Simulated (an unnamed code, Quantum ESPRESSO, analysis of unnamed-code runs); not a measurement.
# SnO2 (P4_2/mnm): cell and dielectric tensors by ph.x

Aim: the relaxed cell of SnO2 (P4_2/mnm) and its electronic and static dielectric tensors, which screen a charged defect from its periodic copies.

Calculated with Quantum ESPRESSO 7.5; Quantum ESPRESSO plane-wave DFT, PBEsol, GBRV 1.5 PBEsol potentials.

## (1) The structure

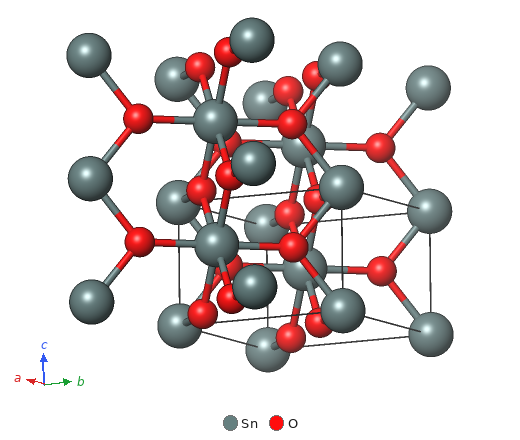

The starting structure, seen slightly off an axis (tin teal, oxygen red). 2×1×2 cells are drawn. Some periodic images of atoms are drawn too.

## (2) Relaxing cell and atoms

Linear response needs a structure at rest, so cell and atoms are relaxed first, and a last SCF run takes the basis of the final cell.

Input file pw.in:

```
&CONTROL
  calculation = 'vc-relax'
  prefix = 'pwscf'
  outdir = './tmp'
  pseudo_dir = './pseudo'
  tprnfor = .true.
  tstress = .true.
  disk_io = 'low'
  nstep = 70
  forc_conv_thr = 0.00019
  etot_conv_thr = 0.0001
/
&SYSTEM
  ibrav = 0
  nat = 6
  ntyp = 2
  ecutwfc = 40
  ecutrho = 324
  nbnd = 30
  occupations = 'fixed'
/
&ELECTRONS
  conv_thr = 6d-09
  electron_maxstep = 100
  mixing_beta = 0.5
/
&IONS
  ion_dynamics = 'bfgs'
/
&CELL
  press_conv_thr = 0.3
/
ATOMIC_SPECIES
Sn   118.7100 sn_pbesol_v1.4.uspp.F.UPF
O     15.9990 o_pbesol_v1.2.uspp.F.UPF
CELL_PARAMETERS angstrom
   4.7648180000    0.0000000000    0.0000000000
   0.0000000000    4.7648180000    0.0000000000
   0.0000000000    0.0000000000    3.2074998000
ATOMIC_POSITIONS crystal
Sn     0.5000000000    0.5000000000    0.5000000000
Sn     0.0000000000    0.0000000000    0.0000000000
O      0.1940277000    0.8059723000    0.5000000000
O      0.8059723000    0.1940277000    0.5000000000
O      0.3059723000    0.3059723000    0.0000000000
O      0.6940277000    0.6940277000    0.0000000000
K_POINTS automatic
6 6 8 0 0 0
```

Started as:

```sh
$ OMP_NUM_THREADS=1 mpirun -n 8 pw.x -nk 8 -in pw.in > pw.out
```

Log:

```text
[shortened: banners, details of potentials and solvers, and blank lines are left out]
     Message from routine setup:
     using ibrav=0 with symmetry is DISCOURAGED, use correct ibrav instead
     K-points division:     npool     =       8
     G-vector sticks info
     bravais-lattice index     =            0
     lattice parameter (alat)  =       9.0042  a.u.
     unit-cell volume          =     491.4234 (a.u.)^3
     number of atoms/cell      =            6
     number of atomic types    =            2
     number of electrons       =        52.00
     number of Kohn-Sham states=           30
     kinetic-energy cutoff     =      40.0000  Ry
     charge density cutoff     =     324.0000  Ry
     scf convergence threshold =      6.0E-09
     mixing beta               =       0.5000
     number of iterations used =            8  plain     mixing
     energy convergence thresh.=      1.0E-04
     force convergence thresh. =      1.9E-04
     press convergence thresh. =      3.0E-01
     Exchange-correlation= SLA  PW   PSX  PSC
                           (   1   4  10   8   0   0   0)
     nstep                     =           70
     crystal axes: (cart. coord. in units of alat)
               a(1) = (   1.000000   0.000000   0.000000 )
               a(2) = (   0.000000   1.000000   0.000000 )
               a(3) = (   0.000000   0.000000   0.673163 )
     PseudoPot. # 1 for Sn read from file:
     sn_pbesol_v1.4.uspp.F.UPF
     Pseudo is Ultrasoft + core correction, Zval = 14.0
[...]
PseudoPot. # 2 for O  read from file:
     o_pbesol_v1.2.uspp.F.UPF
     Pseudo is Ultrasoft + core correction, Zval =  6.0
[...]
atomic species   valence    mass     pseudopotential
     Sn               14.00   118.71000     Sn( 1.00)
     O                 6.00    15.99900     O ( 1.00)
     16 Sym. Ops., with inversion, found ( 8 have fractional translation)
     site n.     atom                  positions (alat units)
         1        Sn     tau(   1) = (   0.5000000   0.5000000   0.3365816  )
         2        Sn     tau(   2) = (   0.0000000   0.0000000   0.0000000  )
[...]
number of k points=    50
                       cart. coord. in units 2pi/alat
        k(    1) = (   0.0000000   0.0000000   0.0000000), wk =   0.0069444
        k(    2) = (   0.0000000   0.0000000   0.1856905), wk =   0.0138889
[...]
Dense  grid:    48463 G-vectors     FFT dimensions: (  54,  54,  36)
     Smooth grid:    16841 G-vectors     FFT dimensions: (  40,  40,  30)
     starting charge      49.9999, renormalised to      52.0000
     Self-consistent Calculation
     iteration #  1     ecut=    40.00 Ry     beta= 0.50
     total energy              =    -446.42444428 Ry
     estimated scf accuracy    <       1.58940707 Ry
     iteration #  2     ecut=    40.00 Ry     beta= 0.50
[...]
total energy              =    -446.90190832 Ry
     estimated scf accuracy    <          8.7E-09 Ry
     iteration # 10     ecut=    40.00 Ry     beta= 0.50
[...]
k = 0.0000 0.0000 0.0000 (  2081 PWs)   bands (ev):
   -11.8813 -11.1410 -10.8963 -10.8713 -10.8713 -10.7967 -10.7510 -10.6664
   -10.6355 -10.6355  -9.6305  -7.7812  -7.7812  -6.0338   0.9780   5.0850
[...]
k = 0.0000 0.0000 0.1857 (  2068 PWs)   bands (ev):
   -11.8104 -11.0585 -11.0092 -11.0092 -10.8688 -10.8089 -10.7450 -10.6669
   -10.6553 -10.6553  -9.5440  -7.5492  -7.5492  -6.1484   0.9682   5.0795
[...]
[... the bands of further k-points are left out ...]
     highest occupied, lowest unoccupied level (ev):     9.1727   10.1305
!    total energy              =    -446.90190833 Ry
     estimated scf accuracy    <          2.0E-09 Ry
[...]
convergence has been achieved in  10 iterations
     Forces acting on atoms (cartesian axes, Ry/au):
     atom    1 type  1   force =     0.00000000    0.00000000    0.00000000
     atom    2 type  1   force =     0.00000000    0.00000000    0.00000000
[...]
Total force =     0.002345     Total SCF correction =     0.000009
          total   stress  (Ry/bohr**3)                   (kbar)     P=       10.65
   0.00006526   0.00000000   0.00000000            9.60        0.00        0.00
   0.00000000   0.00006526   0.00000000            0.00        9.60        0.00
[...]
number of scf cycles    =   1
     number of bfgs steps    =   0
     enthalpy           new  =    -446.9019083261 Ry
     new trust radius        =       0.0095977339 bohr
[...]
new unit-cell volume =    494.09545 a.u.^3 (    73.21739 Ang^3 )
[...]
CELL_PARAMETERS (angstrom)
   4.772591270   0.000000000   0.000000000
   0.000000000   4.772591270   0.000000000
[...]
ATOMIC_POSITIONS (crystal)
Sn               0.5000000000        0.5000000000        0.5000000000
Sn               0.0000000000        0.0000000000        0.0000000000
[...]
Self-consistent Calculation
[...]
k = 0.0000 0.0000 0.0000 (  2081 PWs)   bands (ev):
[...]
k = 0.0000 0.0000 0.1853 (  2068 PWs)   bands (ev):
[...]
[... the bands of further k-points are left out ...]
     highest occupied, lowest unoccupied level (ev):     9.0958    9.9985
!    total energy              =    -446.90200461 Ry
[...]
convergence has been achieved in   6 iterations
     Forces acting on atoms (cartesian axes, Ry/au):
[...]
Total force =     0.001488     Total SCF correction =     0.000004
          total   stress  (Ry/bohr**3)                   (kbar)     P=       -0.10
[...]
number of scf cycles    =   3
     number of bfgs steps    =   2
     enthalpy           old  =    -446.9019980204 Ry
     enthalpy           new  =    -446.9020046129 Ry
     CASE: enthalpy          _new < enthalpy          _old
     new trust radius        =       0.0016441627 bohr
[...]
new unit-cell volume =    494.00055 a.u.^3 (    73.20333 Ang^3 )
[...]
CELL_PARAMETERS (angstrom)
[...]
ATOMIC_POSITIONS (crystal)
[...]
Self-consistent Calculation
[...]
c_bands:  1 eigenvalues not converged
[...]
End of self-consistent calculation
          k = 0.0000 0.0000 0.0000 (  2097 PWs)   bands (ev):
   -11.9481 -11.2226 -10.9825 -10.9584 -10.9584 -10.8817 -10.8406 -10.7581
   -10.7258 -10.7258  -9.6776  -7.8392  -7.8392  -6.1314   0.9307   5.0329
[...]
k = 0.0000 0.0000 0.1853 (  2072 PWs)   bands (ev):
   -11.8778 -11.1415 -11.0933 -11.0933 -10.9555 -10.8936 -10.8348 -10.7586
   -10.7451 -10.7451  -9.5918  -7.6110  -7.6110  -6.2446   0.9200   5.0114
[...]
[... the bands of further k-points are left out ...]
     highest occupied, lowest unoccupied level (ev):     9.0940    9.9988
!    total energy              =    -446.90202622 Ry
[...]
The total energy is the sum of the following terms:
     one-electron contribution =    -134.39701171 Ry
     hartree contribution      =     107.17416802 Ry
     xc contribution           =    -114.47245888 Ry
     ewald contribution        =    -305.20672365 Ry
     convergence has been achieved in  12 iterations
     Forces acting on atoms (cartesian axes, Ry/au):
     atom    1 type  1   force =     0.00000000    0.00000000   -0.00000000
     atom    2 type  1   force =     0.00000000    0.00000000    0.00000000
[...]
Total force =     0.000017     Total SCF correction =     0.000002
          total   stress  (Ry/bohr**3)                   (kbar)     P=       -0.13
  -0.00000141   0.00000000   0.00000000           -0.21        0.00        0.00
   0.00000000  -0.00000141   0.00000000            0.00       -0.21        0.00
[...]
JOB DONE.
```

The job ended after 44 s (8 MPI ranks of Arm Neoverse V2, shared host; peak memory 0.76 GiB; 5.9 min of CPU time).

The volume goes from 72.82 to 73.20 Å³, a change of 0.5 %.

## (3) Response to a field and to displacements

After an SCF run on the relaxed cell, ph.x solves the response to a uniform field (electronic tensor, Born charges) and to each displacement at the zone centre; dynmat.x imposes the sum rule and adds the polar modes' share, which gives the static tensor.

Input file pw.in:

```
&CONTROL
  calculation = 'scf'
  prefix = 'pwscf'
  outdir = './tmp'
  pseudo_dir = './pseudo'
  tprnfor = .true.
  disk_io = 'low'
/
&SYSTEM
  ibrav = 0
  nat = 6
  ntyp = 2
  ecutwfc = 40
  ecutrho = 324
  nbnd = 30
  occupations = 'fixed'
/
&ELECTRONS
  conv_thr = 6d-09
  electron_maxstep = 100
  mixing_beta = 0.5
/
ATOMIC_SPECIES
Sn   118.7100 sn_pbesol_v1.4.uspp.F.UPF
O     15.9990 o_pbesol_v1.2.uspp.F.UPF
CELL_PARAMETERS angstrom
   4.7725548093    0.0000000000    0.0000000000
   0.0000000000    4.7725548093    0.0000000000
   0.0000000000    0.0000000000    3.2138750022
ATOMIC_POSITIONS crystal
Sn     0.5000000000    0.5000000000    0.5000000000
Sn     0.0000000000    0.0000000000    0.0000000000
O      0.1936981635    0.8063018365    0.5000000000
O      0.8063018365    0.1936981635    0.5000000000
O      0.3063018365    0.3063018365    0.0000000000
O      0.6936981635    0.6936981635    0.0000000000
K_POINTS automatic
6 6 8 0 0 0
```

Input file ph.in:

```
dielectric tensors
&INPUTPH
  prefix = 'pwscf'
  outdir = './tmp'
  tr2_ph = 1d-15
  epsil = .true.
  trans = .true.
  fildyn = 'dyn'
  alpha_mix(1) = 0.5
/
0.0 0.0 0.0
```

Input file dynmat.in:

```
&INPUT
  fildyn = 'dyn'
  asr = 'crystal'
  lperm = .true.
/
```

Started as:

```sh
$ OMP_NUM_THREADS=1 mpirun -n 8 pw.x -nk 8 -in pw.in > pw.out
$ OMP_NUM_THREADS=1 mpirun -n 8 ph.x -nk 8 -in ph.in > ph.out
$ OMP_NUM_THREADS=1 dynmat.x -in dynmat.in > dynmat.out
```

Log:

```text
[shortened: banners, details of potentials and solvers, and blank lines are left out]
[banner, memory and clock lines left out]
     ./tmp/pwscf.save/
     IMPORTANT: XC functional enforced from input :
     Exchange-correlation= PBESOL
                           (   1   4  10   8   0   0   0)
     Any further DFT definition will be discarded
     Please, verify this is what you really want
     G-vector sticks info
     Number and degeneracy of irreps per q-point
       N         xq(1)         xq(2)         xq(3)   N irreps
       1   0.000000000   0.000000000   0.000000000      13
        1   1   1   1   2   1   1   1   1   2   2   2   2
     Calculation of q =    0.0000000   0.0000000   0.0000000
     dielectric tensors
     bravais-lattice index     =            0
     lattice parameter (alat)  =       9.0188  a.u.
     unit-cell volume          =     494.0005 (a.u.)^3
     number of atoms/cell      =            6
     number of atomic types    =            2
     kinetic-energy cut-off    =      40.0000  Ry
     charge density cut-off    =     324.0000  Ry
     convergence threshold     =      1.0E-15
     beta                      =       0.5000
     number of iterations used =            4
     Exchange-correlation= PBESOL
                           (   1   4  10   8   0   0   0)
     crystal axes: (cart. coord. in units of alat)
               a(1) = (  1.0000  0.0000  0.0000 )
               a(2) = (  0.0000  1.0000  0.0000 )
               a(3) = (  0.0000  0.0000  0.6734 )
     Atoms inside the unit cell:
     site n.  atom      mass           positions (alat units)
        1  Sn    118.7100   tau(    1) = (    0.50000    0.50000    0.33670  )
        2  Sn    118.7100   tau(    2) = (    0.00000    0.00000    0.00000  )
        3  O      15.9990   tau(    3) = (    0.19370    0.80630    0.33670  )
        4  O      15.9990   tau(    4) = (    0.80630    0.19370    0.33670  )
        5  O      15.9990   tau(    5) = (    0.30630    0.30630    0.00000  )
        6  O      15.9990   tau(    6) = (    0.69370    0.69370    0.00000  )
     Computing dynamical matrix for
                    q = (   0.0000000   0.0000000   0.0000000 )
     17 Sym.Ops. (with q -> -q+G )
     G cutoff =  667.5516  (  48743 G-vectors)     FFT grid: ( 54, 54, 36)
     G cutoff =  329.6551  (  16953 G-vectors)  smooth grid: ( 40, 40, 30)
     number of k points=    50
                       cart. coord. in units 2pi/alat
        k(    1) = (   0.0000000   0.0000000   0.0000000), wk =   0.0069444
[... left out ...]
     PseudoPot. # 1 for Sn read from file:
     sn_pbesol_v1.4.uspp.F.UPF
     Pseudo is Ultrasoft + core correction, Zval = 14.0
[...]
PseudoPot. # 2 for O  read from file:
     o_pbesol_v1.2.uspp.F.UPF
     Pseudo is Ultrasoft + core correction, Zval =  6.0
[...]
Mode symmetry, D_4h(4/mmm) point group:
     Electric field:
     Dielectric constant
     Born effective charges as d Force / d E
     Atomic displacements:
     There are   13 irreducible representations
     Representation     1      1 modes -  To be done
     Representation     2      1 modes -  To be done
     Representation     3      1 modes -  To be done
[... left out ...]
      E*z (        0.00000        0.00000        4.49880 )
           atom    2  Sn    Mean Z*:        4.23586
      E*x (        4.10439        0.48160        0.00000 )
      E*y (        0.48160        4.10439        0.00000 )
      E*z (        0.00000        0.00000        4.49880 )
           atom    3  O     Mean Z*:       -2.11793
      E*x (       -2.05219        0.73935       -0.00000 )
      E*y (        0.73935       -2.05219        0.00000 )
      E*z (       -0.00000        0.00000       -2.24940 )
           atom    4  O     Mean Z*:       -2.11793
      E*x (       -2.05219        0.73935        0.00000 )
      E*y (        0.73935       -2.05219       -0.00000 )
      E*z (        0.00000        0.00000       -2.24940 )
           atom    5  O     Mean Z*:       -2.11793
      E*x (       -2.05219       -0.73935        0.00000 )
      E*y (       -0.73935       -2.05219        0.00000 )
      E*z (        0.00000        0.00000       -2.24940 )
           atom    6  O     Mean Z*:       -2.11793
      E*x (       -2.05219       -0.73935        0.00000 )
      E*y (       -0.73935       -2.05219       -0.00000 )
      E*z (        0.00000        0.00000       -2.24940 )
     Representation #   1 mode #   1
     Self-consistent Calculation
[... left out ...]
     Self-consistent Calculation
[... left out ...]
     Self-consistent Calculation
[... left out ...]
     Self-consistent Calculation
[... left out ...]
          Dielectric constant in cartesian axis
          (       4.577477554       0.000000000       0.000000000 )
          (       0.000000000       4.577477554       0.000000000 )
          (       0.000000000       0.000000000       4.835541934 )
[... left out ...]
     freq (    1) =       0.263854 [THz] =       8.801236 [cm-1]
     freq (    2) =       0.263854 [THz] =       8.801236 [cm-1]
     freq (    3) =       0.277557 [THz] =       9.258318 [cm-1]
     freq (    4) =       3.055056 [THz] =     101.905703 [cm-1]
     freq (    5) =       4.310566 [THz] =     143.785014 [cm-1]
     freq (    6) =       6.570472 [THz] =     219.167358 [cm-1]
     freq (    7) =       6.570472 [THz] =     219.167358 [cm-1]
     freq (    8) =       8.151391 [THz] =     271.901127 [cm-1]
     freq (    9) =       8.151391 [THz] =     271.901127 [cm-1]
     freq (   10) =      10.227586 [THz] =     341.155531 [cm-1]
     freq (   11) =      13.506704 [THz] =     450.535157 [cm-1]
     freq (   12) =      13.656771 [THz] =     455.540832 [cm-1]
     freq (   13) =      13.656771 [THz] =     455.540832 [cm-1]
     freq (   14) =      16.439405 [THz] =     548.359511 [cm-1]
     freq (   15) =      17.352796 [THz] =     578.826965 [cm-1]
     freq (   16) =      17.352796 [THz] =     578.826965 [cm-1]
     freq (   17) =      18.261653 [THz] =     609.143182 [cm-1]
     freq (   18) =      21.997579 [THz] =     733.760252 [cm-1]
[... left out ...]
     freq (   1-   2) =          8.8  [cm-1]   --> E_u  X_5' M_5'  I
     freq (   3-   3) =          9.3  [cm-1]   --> A_2u X_4' M_4'  I
     freq (   4-   4) =        101.9  [cm-1]   --> B_1g X_2  M_2   R
     freq (   5-   5) =        143.8  [cm-1]   --> B_1u X_2' M_2'
     freq (   6-   7) =        219.2  [cm-1]   --> E_u  X_5' M_5'  I
     freq (   8-   9) =        271.9  [cm-1]   --> E_u  X_5' M_5'  I
     freq (  10-  10) =        341.2  [cm-1]   --> A_2g X_4  M_4
     freq (  11-  11) =        450.5  [cm-1]   --> A_2u X_4' M_4'  I
     freq (  12-  13) =        455.5  [cm-1]   --> E_g  X_5  M_5   R
     freq (  14-  14) =        548.4  [cm-1]   --> B_1u X_2' M_2'
     freq (  15-  16) =        578.8  [cm-1]   --> E_u  X_5' M_5'  I
     freq (  17-  17) =        609.1  [cm-1]   --> A_1g X_1  M_1   R
     freq (  18-  18) =        733.8  [cm-1]   --> B_2g X_3  M_3   R
```

Wall time 12 min (8 MPI ranks); peak memory 1 GiB; 1.6 h of CPU time.

dynmat.x ends with

```
# mode   [cm-1]    [THz]      IR
    1     -0.00   -0.0000    0.0000
    2     -0.00   -0.0000    0.0000
    3      0.00    0.0000    0.0000
    4    101.91    3.0551    0.0000
    5    143.79    4.3106    0.0000
    6    219.69    6.5862    9.8406
    7    219.69    6.5862    9.8406
    8    271.96    8.1530    2.3248
    9    271.96    8.1530    2.3248
   10    341.16   10.2276    0.0000
   11    450.91   13.5180   37.0525
   12    455.54   13.6568    0.0000
   13    455.54   13.6568    0.0000
   14    548.36   16.4394    0.0000
   15    578.98   17.3575   21.9183
   16    578.98   17.3575   21.9183
   17    609.14   18.2617    0.0000
   18    733.76   21.9976    0.0000

Electronic dielectric permittivity tensor (relative, adimensional)
         4.577478    0.000000    0.000000
         0.000000    4.577478    0.000000
         0.000000    0.000000    4.835542

 ... with zone-center polar mode contributions
        13.338793   -0.000000   -0.000000
        -0.000000   13.338793   -0.000000
        -0.000000   -0.000000   10.145088
```

Electronic dielectric tensor:

```
4.58 0.00 0.00
0.00 4.58 0.00
0.00 0.00 4.84
```

Static dielectric tensor:

```
13.34  0.00  0.00
 0.00 13.34  0.00
 0.00  0.00 10.15
```

Optical modes at the zone centre without the long-range field (cm⁻¹): 102, 144, 220, 220, 272, 272, 341, 451, 456, 456, 548, 579, 579, 609, 734.

## (4) Outcome

* electronic dielectric constant, mean: 4.66
* static dielectric constant, mean: 12.27
* lowest optical mode: 102 cm⁻¹
* highest optical mode without the long-range field: 734 cm⁻¹

The electrons alone screen by 4.66 on average and the ions raise this to 12.27, so the ions give 62 % of the static constant. The static tensor is anisotropic, from 10.15 to 13.34. All optical modes are real, so the cell is stable against zone-centre distortions; other wavevectors weren't tested. A semilocal functional tends to give too large an electronic constant, the mesh wasn't converged for it, and all is harmonic and at 0 K.

[Logs are printed without paths, hosts, clocks, repeated set-up lines and the standing remarks that a program may print on its own settings, such as how far it seeks lower states.]

[Hosts, paths, dates, database ids (printed as entryN), source tags and the programs' standing remarks are cut or masked in the printed files.]
